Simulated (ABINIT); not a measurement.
# Counting the atoms in a cell of LiBr

LiBr (space group Fm3̄m, No. 225); a = 5.315 Å. The picture shows the structure after relaxing cell and atoms with LDA in ABINIT.

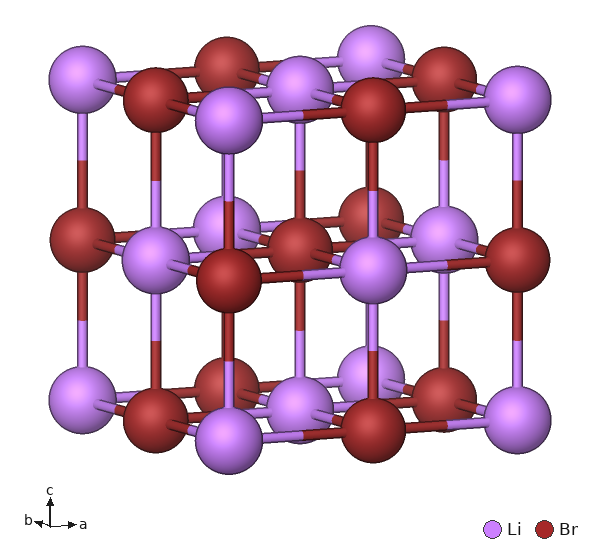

The picture shows more atoms than one cell owns: a corner is shared by eight cells, an edge by four and a face by two. That gives:

```
element        place  drawn  share of each  atoms
     Li  at a corner      8            1/8      1
     Li    on a face      6            1/2      3
     Br   on an edge     12            1/4      3
     Br       inside      1              1      1
```

So the cell holds 4 Li and 4 Br, which is four formula units of LiBr.

Its volume is 150.18 Å³ and the atoms in it weigh 347.38 u, so the density is 347.38 × 1.6605 / 150.18 = 3.84 g/cm³.

Cost of the run (ABINIT, relax cell and atoms, LDA, LiBr, 2 atoms, k-mesh 6×6×6, cutoff 544.2 eV): 8.5 s of wall time on 4 MPI ranks of Intel Xeon Platinum 8488C (Sapphire Rapids), shared host.
